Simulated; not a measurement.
## TiAl: single-point calculation

System: TiAl (P-6m2, 2 atoms in the cell).
Method: DFT PBE, scalar-relativistic, plane waves, PAW, PAW set soft_1, no spin polarisation.

The structure derives from a Materials Project entry.

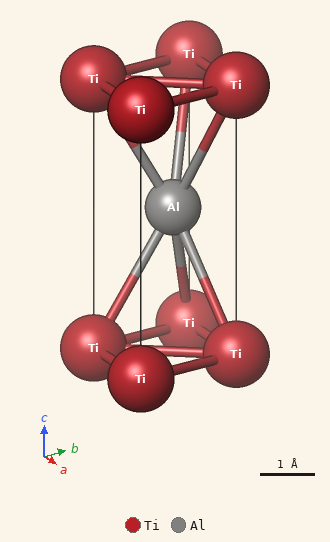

**Figure 1.** The input geometry (ball-and-stick view of the cell of the calculation, seen slightly off an axis). Near neighbours in the crystal (not all of them lie inside the picture): Ti has 6 Al at 3.05 Å and 6 Ti at 2.74 Å; Al has 6 Al at 2.74 Å and 6 Ti at 3.05 Å.

Results in brief

| quantity | value |
| --- | --- |
| outcome | converged |
| space group (tolerance 0.01 Å) | P-6m2 (187) |
| electrons treated | 15 |
| free energy | −3037.3859 eV |
| Fermi energy | 10.444 eV |
| gap on the k-point mesh | none (metallic) |
| pressure | −0.08 GPa |
| largest force (length of the vector) | under 0.001 eV/Å |
| hardware | 1 thread of AMD EPYC (Zen 5), 64 GiB of memory available, shared host |
| wall time | 4.8 s |
| peak memory | 0.48 GiB |

The input
```yaml
crystal:
  lattice:
    - [2.7369, 0.0, 0.0]
    - [-1.36845, 2.3702249276, 0.0]
    - [0.0, 0.0, 5.2062]
  atoms:
    - { symbol: Ti, position: [0.0, 0.0, 0.0] }
    - { symbol: Al, position: [0.3333333333, 0.6666666667, 0.5] }
basis:
  ecutwfc: 520.0
kpoints:
  mp_grid: { grid: [18, 18, 10] }
hamiltonian:
  xc: pbe
  pseudopotentials: { kind: paw, paw: { folder: soft_1 } }
scf:
  occupations: { method: gaussian, width: 0.15 }
output:
  forces: true
  stress: true
  eigenvalues: true
  write_density: true
  write_potential: true
  elf: true
  volumetric_format: npy
```

Launch command:
```bash
dft run input.yaml --threads 1 --pin off --max-ram 2048MiB --backend cpu --events-out ev --progress --plain --runs-dir out
```

The program's output
```
Engine: dft, x86_64-unknown-linux-gnu
Pseudopotentials: kind: paw
Pseudopotential: Ti, paw, valence charge 12, recommended cutoff 420 eV (normal), [file]
Pseudopotential: Al, paw, valence charge 3, recommended cutoff 420 eV (normal), [file]
Functional definition: PBE
  parameter kappa = 0.804
  parameter beta = 0.06672455060314922
  exchange = pbe_x(kappa = kappa, mu = beta*pi^2/3)
  correlation = pbe_c(beta = beta)
Crystal: 2 atoms, lattice volume = 33.773 Å³
Basis set: ecut = 520 eV, 895 PW (Γ), exchange–correlation on 48×48×80 points (8 copies of the dense FFT grid, shifted against one another)
Bands: 12, of which v1, the nominal top of the filled ones, is band 8 counted from 1 (7 counted from 0)
Symmetry: 12 space group operations
Space group: P-6m2 (ITA 187), of the structure as read, at distance tolerance 3.2e-5 Å
k-points: 222 of 3240 (time reversal used)
Non-local potential: Ti, projectors of the file, l = 0: 3, l = 1: 2, l = 2: 3, l = 3: 1
Non-local potential: Al, projectors of the file, l = 0: 2, l = 1: 2, l = 2: 1
PAW form: soft (Blöchl's): semilocal exchange-correlation on the pseudo side does not see the compensation charge
PAW one-centre angular grid: Ti, 590 points (default); XC on 64 Gauss nodes
PAW one-centre angular grid: Al, 110 points (default); XC on 64 Gauss nodes
Initial density: superposition of atomic densities (chi_scale 0.1, normalization cell, long waves kept (reshape's long-wave potential 0.00 eV rms))
Initial wavefunctions: pseudopotential atomic-orbital guess
Functional: x = pbe(κ = 0.804, μ = 0.2195149727645171), c = pbe(β = 0.06672455060314922)
SCF iter   1: F=—  HF=-3037.746152 eV  |F-HF|=—  |Δ(HF+E_count)|=         —  Δρ=4.01e-2  dr2=1.43e0  ethr=3.10e-3  ⟨swp⟩=4.7  Hψ=13402  notcnv=0
preconditioner: auto → none  [metal: Δε(μ)=0.005 eV  Ē_g=5.067 eV  σ=0.150 eV  W_gap=0.02  n_scr=2 (ndim 8)  ℏωp=16.9 eV  f_vac=0.000  D(μ)=2.46/eV (n_scr^D=36)  sad-step TF]
SCF iter   2: F=—  HF=-3037.580684 eV  |F-HF|=—  |Δ(HF+E_count)|=   1.65e-1  Δρ=2.81e-2  dr2=1.09e0  ethr=3.10e-3  ⟨swp⟩=2.5  Hψ=5838  notcnv=0  defer=18
SCF iter   3: F=—  HF=-3037.408362 eV  |F-HF|=—  |Δ(HF+E_count)|=   1.72e-1  Δρ=1.18e-2  dr2=6.76e-2  ethr=3.10e-3  ⟨swp⟩=2.1  Hψ=4426  notcnv=0  defer=18
SCF iter   4: F=—  HF=-3037.387119 eV  |F-HF|=—  |Δ(HF+E_count)|=   2.12e-2  Δρ=3.15e-3  dr2=4.19e-3  ethr=4.51e-4  ⟨swp⟩=2.2  Hψ=5508  notcnv=0  defer=28
SCF iter   5: F=—  HF=-3037.386032 eV  |F-HF|=—  |Δ(HF+E_count)|=   1.09e-3  Δρ=9.24e-4  dr2=3.50e-4  ethr=2.79e-5  ⟨swp⟩=2.1  Hψ=3254  notcnv=0  defer=28
SCF iter   6: F=—  HF=-3037.385932 eV  |F-HF|=—  |Δ(HF+E_count)|=   1.01e-4  Δρ=1.45e-4  dr2=5.90e-6  ethr=2.33e-6  ⟨swp⟩=2.7  Hψ=3935  notcnv=0  defer=28
SCF iter   7: F=—  HF=-3037.385912 eV  |F-HF|=—  |Δ(HF+E_count)|=   1.98e-5  Δρ=1.57e-5  dr2=5.63e-8  ethr=6.67e-10  ⟨swp⟩=5.9  Hψ=15141  notcnv=0
SCF iter   8: F=-3037.385912 eV  HF=-3037.385912 eV  |F-HF|=6.23e-11  |Δ(HF+E_count)|=   3.27e-9  Δρ=8.75e-7  dr2=2.05e-10  ethr=3.75e-10  ⟨swp⟩=4.8  Hψ=13527  notcnv=0
SCF 1 converged in 8 iterations: F = -3037.385912 eV  dr2 = 2.05e-10
  greatest PAW one-centre occupation: 0.999 electrons in one spin orbital (limit 2), on the Ti atom at site 0 (counted from 0), in its partial waves of l = 0
SCF converged after 8 iterations
Free energy (F): -3037.385912 eV
Harris-Foulkes:  -3037.385912 eV  (|F-HF|=6.23e-11)
Internal energy: -3037.364766 eV  (E = F + TS)
E sigma→0 (E₀):  -3037.375339 eV
Entropy (-TS):   -0.021146 eV (-10.573 meV/atom)
Fermi energy:    10.444359 eV
--- Per-component energies (eV) ---
  E_band       = -171.955439
  E_kinetic    = 304.444608
  E_local      = -1321.154977  (includes V_loc(G=0)·N_el)
  E_nonlocal   = 71.183255
  E_hartree    = 563.165367
  E_xc         = -153.968750
  E_vxc        = -174.794761  (∫ρ·V_xc dr)
  E_paw        = -1512.004786  (= ΣΔE_a)
  E_vpaw       = -177.964329  (= ΣTr[D̂ρ^β])
  E_aug_tail   = -0.000026  (compensation charges beyond the density's cutoff)
  E_ewald      = -989.029457
  E_smearing   = -0.021146  (= −TS)
  E_closure    = 0.000000  (closes the sum)
  Σ components = -3037.385912   (vs F -3037.385912, Δ=0.00e0)
--- Forces (eV/Å), atoms counted from 1 ---
  atom   1  Ti     0.00000000    -0.00000000     0.00000000
  atom   2  Al    -0.00000000     0.00000000    -0.00000000
  max |Σ_I F_I| component: 4.16e-17 eV/Å
--- Stress (GPa, compression-positive) ---
        8.951689       0.000000       0.000000
        0.000000       8.951689      -0.000000
        0.000000      -0.000000     -18.129257
  P = ⅓ Tr σ = -0.0753 GPa (-0.753 kbar)
--- Band table (eV; the first three rows and the last of 222) ---
  k-point 0: bands = ["-46.1822", "-22.5375", "-21.9143", "-21.9143", "1.1352", "7.3839", "7.4709", "11.6542", "11.6542", "12.4652", "13.4824", "13.4824"]
  k-point 1: bands = ["-46.1822", "-22.5377", "-21.9143", "-21.9143", "1.1755", "6.7271", "8.0583", "11.6544", "11.6544", "12.6115", "13.4807", "13.4807"]
  k-point 2: bands = ["-46.1822", "-22.5380", "-21.9143", "-21.9143", "1.2882", "6.0403", "8.5480", "11.6549", "11.6549", "13.0354", "13.4761", "13.4761"]
  k-point 221: bands = ["-45.9996", "-22.5224", "-22.5212", "-22.3768", "8.6438", "9.0234", "9.5770", "10.0349", "10.3767", "11.6752", "12.5872", "14.1332"]
```

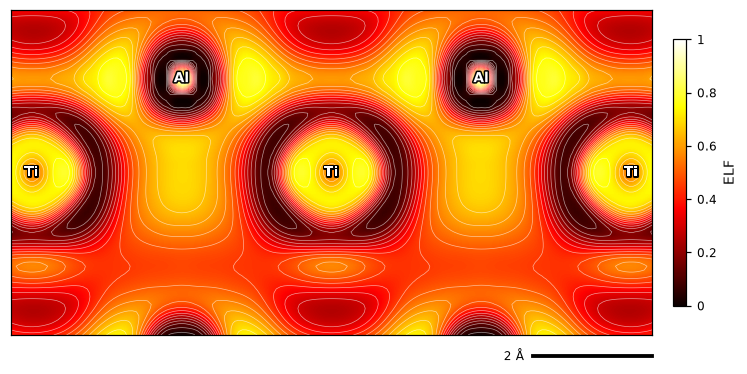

**Figure 2.** ELF on the (110) plane of the conventional cell. Atoms in the plane: Ti and Al. Ti–Al (2.97 Å): the ELF is about 0.40 at the midpoint, which marks nearly free electrons, as in a simple metal. The ELF has a maximum of about 0.55 in the space between the atoms. The strong features right at Ti lie inside the PAW spheres (semicore, d or f shells) and say nothing about bonding. In a PAW calculation such maps are meaningful between the atoms, not at the nuclei.

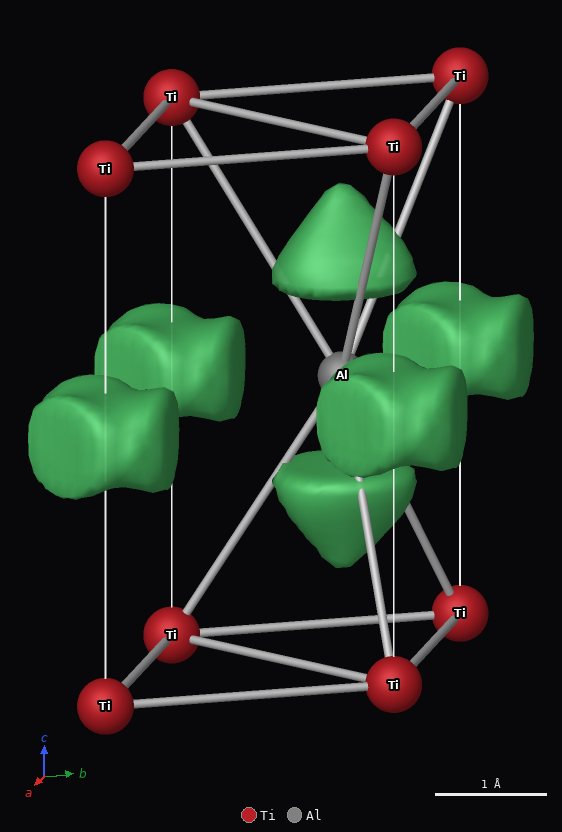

**Figure 3.** Isosurface of the ELF at 0.65 (green), seen slightly off an axis. Core shells and regions of very low density are left out. Sticks mark near contacts. The outline is the cell set on symmetry axes. Along the contacts the grid gives the following. Ti–Ti (2.74 Å): the ELF is about 0.25 at the midpoint; no shared electron pair. Al–Al (2.74 Å): the ELF peaks at about 0.65 between the atoms.

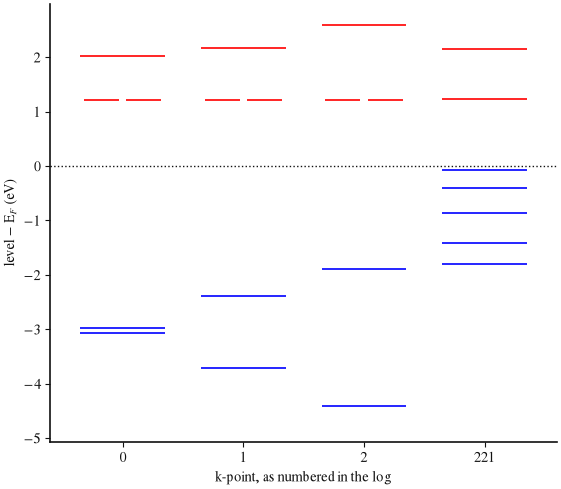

**Figure 4.** Kohn–Sham levels near the Fermi level (dotted) at the few k-points that the log prints; levels within 0.02 eV of each other stand side by side. The system is metallic on the full mesh.
